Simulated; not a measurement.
## Run report: Ta₃C, single-point calculation

- system: Ta₃C (slab, 4 atoms in the cell)
- method: DFT, PBE, plane waves, PAW, PAW set soft_1, no spin polarisation

The structure derives from an entry of the Crystallography Open Database. Figures and captions count atoms from 1; the log counts them from 0 in places.

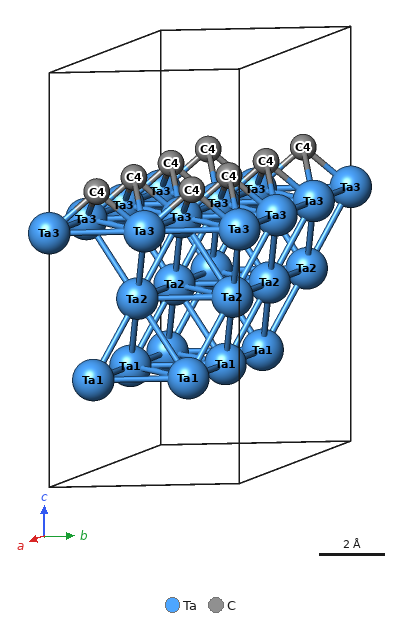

**Figure 1.** The input geometry (ball-and-stick view of the 3 × 2 repeat of the cell, with the vacuum cut short, seen slightly off an axis; atoms are numbered from 1 in the order of the input).

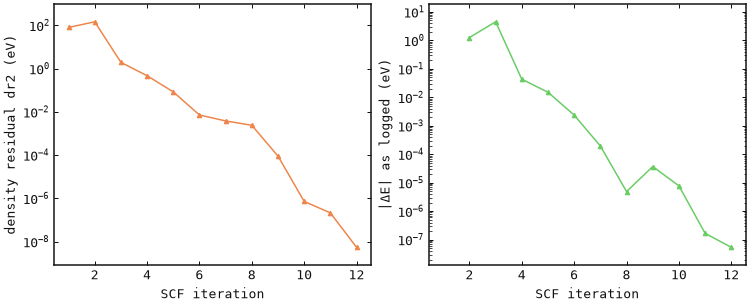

**Figure 2.** Convergence of the self-consistent field: density residual dr2 and size of the energy change against the SCF iteration. The residual falls almost steadily, with no more than small rises.

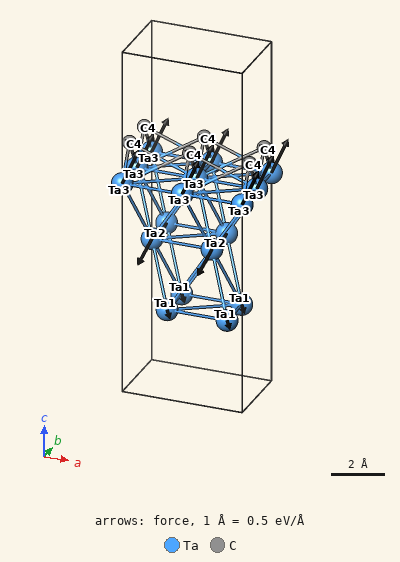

**Figure 3.** Forces on the atoms as black arrows (ball-and-stick view of the 2 × 2 repeat of the cell, with the vacuum cut short, seen slightly off an axis; atoms are numbered from 1 in the order of the input). The largest act on Ta3 (0.75 eV/Å); Ta2 (0.61 eV/Å). The geometry is not a stationary point of this energy.

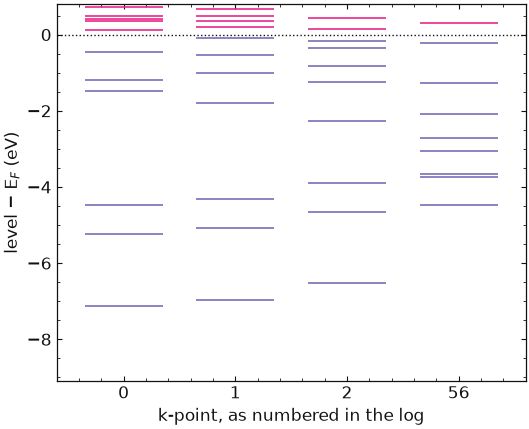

**Figure 4.** Kohn–Sham levels near the Fermi level (dotted) at the few k-points that the log prints; levels within 0.02 eV of each other stand side by side. The system is metallic on the full mesh.

The input that produced these results follows, with the program's output.

Input
```yaml
crystal:
  lattice:
    - [2.9861803522, 0.0, 0.0]
    - [-1.4930901761, 2.5861080453, 0.0]
    - [0.0, 0.0, 20.3075821221]
  atoms:
    - { symbol: Ta, position: [0.6666666667, 0.3333333334, 0.1969707657] }
    - { symbol: Ta, position: [0.3333333333, 0.6666666666, 0.3153261448] }
    - { symbol: Ta, position: [0.0, 0.0, 0.4337090486] }
    - { symbol: C, position: [0.0, 0.5, 0.4968684989] }
basis:
  xc_grid: 3
kpoints:
  mp_grid: { grid: [14, 14, 1] }
hamiltonian:
  xc: pbe
  pseudopotentials: { kind: paw, paw: { folder: soft_1 } }
scf:
  occupations: { method: gaussian, width: 0.1 }
output:
  forces: true
  eigenvalues: true
efield:
  axis: 3
  dipole_correction: true
  ramp_width: 0.04
```

Command:
```bash
dft run input.yaml --threads 1 --pin off --max-ram 3072MiB --backend cpu --events-out ev --progress --plain --runs-dir out
```

Log
```
Engine: dft, aarch64-unknown-linux-gnu
Pseudopotentials: kind: paw
Pseudopotential: Ta, paw, valence charge 13, recommended cutoff 420 eV (normal), [file]
Pseudopotential: C, paw, valence charge 4, recommended cutoff 420 eV (normal), [file]
Functional definition: PBE
  parameter kappa = 0.804
  parameter beta = 0.06672455060314922
  exchange = pbe_x(kappa = kappa, mu = beta*pi^2/3)
  correlation = pbe_c(beta = beta)
Crystal: 4 atoms, lattice volume = 156.827 Å³
Basis set: ecut = 420 eV, 2983 PW (Γ), exchange–correlation on 60×60×432 points (27 copies of the dense FFT grid, shifted against one another)
Bands: 26, of which v1, the nominal top of the filled ones, is band 22 counted from 1 (21 counted from 0)
Symmetry: 2 space group operations
Space group: Cm (ITA 8), of the structure as read, at distance tolerance 5.4e-5 Å
k-points: 57 of 196 (time reversal used)
Non-local potential: Ta, projectors of the file, l = 0: 3, l = 1: 2, l = 2: 2, l = 3: 1
Non-local potential: C, projectors of the file, l = 0: 2, l = 1: 2, l = 2: 1
PAW form: soft (Blöchl's): semilocal exchange-correlation on the pseudo side does not see the compensation charge
PAW one-centre angular grid: Ta, 590 points (default); XC on 64 Gauss nodes
PAW one-centre angular grid: C, 110 points (default); XC on 64 Gauss nodes
Initial density: superposition of atomic densities (neutral atoms: chi_scale 0, normalization atom)
Initial wavefunctions: pseudopotential atomic-orbital guess
Functional: x = pbe(κ = 0.804, μ = 0.2195149727645171), c = pbe(β = 0.06672455060314922)
SCF iter   1: F=—  HF=-30049.321773 eV  |F-HF|=—  |Δ(HF+E_count)|=         —  Δρ=7.12e-2  dr2=7.96e1  ethr=3.10e-3  p=0.000 e·Å  D=3.73e-6 V/Å  ΔV_dip=-0.00 eV  dr2_dipole=4.14e1  V_vac-E_F(+/−)=7.51/7.51 eV  ⟨swp⟩=7.9  Hψ=7901  notcnv=0
efield: sawtooth ramp at fractional position 0.8269 (placed from the atoms, in the widest stretch of the axis that holds none; the zero of the levels goes with the place), width 0.0400; the density the first Hamiltonian is built on has a dipole p = 0.000 e·Å; the dipole correction subtracts the counter field D = 3.73e-6 V/Å, which shifts the + side's vacuum level by -0.00 eV against the − side's; the planar-averaged density in the ramp window peaks in size at 5.2e-6 e/Å³
preconditioner: auto → LDOS  [metal: Δε(μ)=0.032 eV  Ē_g=5.186 eV  σ=0.100 eV  W_gap=0.18  n_scr=14 (ndim 8)  ℏωp=12.9 eV  f_vac=0.513  D(μ)=2.73/eV (n_scr^D=10)  β→1.0]
SCF iter   2: F=—  HF=-30050.585060 eV  |F-HF|=—  |Δ(HF+E_count)|=    1.26e0  Δρ=7.53e-2  dr2=1.46e2  ethr=3.10e-3  p=-0.330 e·Å  D=-3.80e-1 V/Å  ΔV_dip=7.73 eV  dr2_dipole=8.86e1  V_vac-E_F(+/−)=8.84/1.11 eV  ⟨swp⟩=4.8  Hψ=4382  notcnv=0  defer=2
SCF iter   3: F=—  HF=-30046.079268 eV  |F-HF|=—  |Δ(HF+E_count)|=    4.51e0  Δρ=1.52e-2  dr2=1.94e0  ethr=3.10e-3  p=-0.098 e·Å  D=-1.13e-1 V/Å  ΔV_dip=2.29 eV  dr2_dipole=9.45e-1  V_vac-E_F(+/−)=7.20/4.91 eV  ⟨swp⟩=4.5  Hψ=4149  notcnv=0
SCF iter   4: F=—  HF=-30046.036138 eV  |F-HF|=—  |Δ(HF+E_count)|=   4.31e-2  Δρ=9.44e-3  dr2=4.67e-1  ethr=3.10e-3  p=-0.079 e·Å  D=-9.15e-2 V/Å  ΔV_dip=1.86 eV  dr2_dipole=2.00e-1  V_vac-E_F(+/−)=6.55/4.69 eV  ⟨swp⟩=1.8  Hψ=2074  notcnv=0
SCF iter   5: F=—  HF=-30046.021038 eV  |F-HF|=—  |Δ(HF+E_count)|=   1.51e-2  Δρ=3.84e-3  dr2=8.37e-2  ethr=1.09e-3  p=-0.083 e·Å  D=-9.63e-2 V/Å  ΔV_dip=1.95 eV  dr2_dipole=3.27e-2  V_vac-E_F(+/−)=6.63/4.68 eV  ⟨swp⟩=1.5  Hψ=1996  notcnv=0  defer=1
SCF iter   6: F=—  HF=-30046.018664 eV  |F-HF|=—  |Δ(HF+E_count)|=   2.37e-3  Δρ=8.59e-4  dr2=7.13e-3  ethr=1.95e-4  p=-0.085 e·Å  D=-9.75e-2 V/Å  ΔV_dip=1.98 eV  dr2_dipole=3.40e-3  V_vac-E_F(+/−)=6.60/4.62 eV  ⟨swp⟩=1.6  Hψ=1701  notcnv=0  defer=1
SCF iter   7: F=—  HF=-30046.018858 eV  |F-HF|=—  |Δ(HF+E_count)|=   1.95e-4  Δρ=8.05e-4  dr2=3.79e-3  ethr=1.66e-5  p=-0.083 e·Å  D=-9.57e-2 V/Å  ΔV_dip=1.94 eV  dr2_dipole=1.40e-3  V_vac-E_F(+/−)=6.55/4.61 eV  ⟨swp⟩=2.1  Hψ=1884  notcnv=0  defer=1
SCF iter   8: F=—  HF=-30046.018863 eV  |F-HF|=—  |Δ(HF+E_count)|=   4.89e-6  Δρ=5.37e-4  dr2=2.39e-3  ethr=8.82e-6  p=-0.083 e·Å  D=-9.52e-2 V/Å  ΔV_dip=1.93 eV  dr2_dipole=1.08e-3  V_vac-E_F(+/−)=6.55/4.61 eV  ⟨swp⟩=1.4  Hψ=1540  notcnv=0  defer=1
SCF iter   9: F=—  HF=-30046.018826 eV  |F-HF|=—  |Δ(HF+E_count)|=   3.70e-5  Δρ=1.10e-4  dr2=8.90e-5  ethr=5.57e-6  p=-0.083 e·Å  D=-9.53e-2 V/Å  ΔV_dip=1.94 eV  dr2_dipole=3.52e-5  V_vac-E_F(+/−)=6.54/4.61 eV  ⟨swp⟩=1.3  Hψ=1522  notcnv=0  defer=1
SCF iter  10: F=—  HF=-30046.018819 eV  |F-HF|=—  |Δ(HF+E_count)|=   7.76e-6  Δρ=1.68e-5  dr2=7.17e-7  ethr=2.07e-7  p=-0.083 e·Å  D=-9.53e-2 V/Å  ΔV_dip=1.94 eV  dr2_dipole=2.61e-8  V_vac-E_F(+/−)=6.54/4.60 eV  ⟨swp⟩=2.0  Hψ=1970  notcnv=0  defer=1
SCF iter  11: F=—  HF=-30046.018819 eV  |F-HF|=—  |Δ(HF+E_count)|=   1.67e-7  Δρ=5.76e-6  dr2=2.12e-7  ethr=2.33e-10  p=-0.083 e·Å  D=-9.53e-2 V/Å  ΔV_dip=1.94 eV  dr2_dipole=4.25e-8  V_vac-E_F(+/−)=6.54/4.60 eV  ⟨swp⟩=10.1  Hψ=8974  notcnv=0
SCF iter  12: F=-30046.018819 eV  HF=-30046.018819 eV  |F-HF|=6.73e-9  |Δ(HF+E_count)|=   5.37e-8  Δρ=1.43e-6  dr2=5.42e-9  ethr=2.33e-10  p=-0.083 e·Å  D=-9.53e-2 V/Å  ΔV_dip=1.94 eV  dr2_dipole=3.37e-11  V_vac-E_F(+/−)=6.54/4.60 eV  ⟨swp⟩=5.0  Hψ=5494  notcnv=0
SCF 1 converged in 12 iterations: F = -30046.018819 eV  dr2 = 5.42e-9
  greatest PAW one-centre occupation: 0.999 electrons in one spin orbital (limit 2), on the Ta atom at site 1 (counted from 0), in its partial waves of l = 0
SCF converged after 12 iterations
Free energy (F): -30046.018819 eV
Harris-Foulkes:  -30046.018819 eV  (|F-HF|=6.73e-9)
Internal energy: -30045.993972 eV  (E = F + TS)
E sigma→0 (E₀):  -30046.006395 eV
Entropy (-TS):   -0.024847 eV (-6.212 meV/atom)
Fermi energy:    3.545291 eV
Dipole field:    D = -0.095301 V/Å  (p = -0.082596 e·Å, saw-weighted, corrected)
Work function:   Φ+ = 6.5388 eV   Φ− = 4.6035 eV
Levels:          The Fermi level and band energies are counted from a zero that moves with the ramp; work functions are not
--- Per-component energies (eV) ---
  E_band       = -921.184837
  E_kinetic    = 1258.242483
  E_local      = -30422.030047  (includes V_loc(G=0)·N_el)
  E_nonlocal   = -6.857855
  E_hartree    = 14660.179958
  E_xc         = -1006.968416
  E_vxc        = -753.607177  (∫ρ·V_xc dr)
  E_paw        = -25013.292351  (= ΣΔE_a)
  E_vpaw       = -316.074654  (= ΣTr[D̂ρ^β])
  E_aug_tail   = 0.000298  (compensation charges beyond the density's cutoff)
  E_efield     = 0.003936  (sawtooth field / dipole correction)
  E_vefield    = -1.215245  (∫n·V_field dr)
  E_ewald      = 10484.728023
  E_smearing   = -0.024847  (= −TS)
  E_closure    = 0.000000  (closes the sum)
  Σ components = -30046.018819   (vs F -30046.018819, Δ=0.00e0)
--- Forces (eV/Å), atoms counted from 1 ---
  atom   1  Ta     0.05100039     0.02944509    -0.18580075
  atom   2  Ta    -0.24450345    -0.14116413    -0.53613094
  atom   3  Ta     0.28221307     0.16293579     0.67289592
  atom   4  C     -0.08870867    -0.05121598     0.04907102
  max |Σ_I F_I| component: 3.53e-5 eV/Å
--- Band table (eV; the first three rows and the last of 57) ---
  k-point 0: bands = ["-64.2503", "-63.9703", "-63.5343", "-31.0271", "-30.5244", "-30.2748", "-30.2729", "-30.0874", "-30.0682", "-30.0049", "-29.8259", "-29.7682", "-7.4114", "-3.5818", "-1.6772", "-0.9160", "2.0539", "2.3442", "3.0959", "3.6748", "3.9003", "3.9534", "4.0381", "4.2724", "4.3787", "4.4021"]
  k-point 1: bands = ["-64.2474", "-63.9675", "-63.5312", "-31.0168", "-30.5250", "-30.3092", "-30.2841", "-30.1209", "-30.0896", "-29.9994", "-29.8456", "-29.8000", "-7.2975", "-3.4234", "-1.5195", "-0.7717", "1.7365", "2.5253", "3.0184", "3.4571", "3.7392", "3.8991", "4.0346", "4.2112", "4.4167", "4.4988"]
  k-point 2: bands = ["-64.2392", "-63.9595", "-63.5225", "-30.9883", "-30.5411", "-30.3974", "-30.3114", "-30.2265", "-30.1165", "-30.0207", "-29.9224", "-29.8451", "-6.9852", "-2.9812", "-1.1059", "-0.3466", "1.2873", "2.3082", "2.7241", "3.2019", "3.3839", "3.6821", "3.9820", "4.5085", "4.7791", "4.8262"]
  k-point 56: bands = ["-64.1913", "-63.9127", "-63.4748", "-31.0727", "-30.9821", "-30.7220", "-30.6330", "-30.4657", "-30.3015", "-30.2478", "-30.0040", "-29.9494", "-5.8034", "-0.9399", "-0.2028", "-0.1069", "0.4965", "0.8362", "1.4654", "2.2777", "3.3222", "3.8586", "4.6898", "5.0568", "7.2740", "7.2858"]
```

Results in brief

| quantity | value |
| --- | --- |
| outcome | converged |
| electrons treated | 43 |
| free energy | −30046.0188 eV |
| Fermi energy | 3.545 eV |
| gap on the k-point mesh | none (metallic) |
| largest force (length of the vector) | 0.748 eV/Å |
| hardware | 1 thread of Arm Neoverse N1, 54 GiB of memory available, shared host |
| wall time | 56 s |
| peak memory | 0.47 GiB |

Settings chosen away from the usual ones: kpoints.mp_grid.grid set to [14, 14, 1] (from [9, 9, 1]); basis.xc_grid set to 3; basis.ecutwfc removed. Spin–orbit coupling is left out, which matters for Ta.
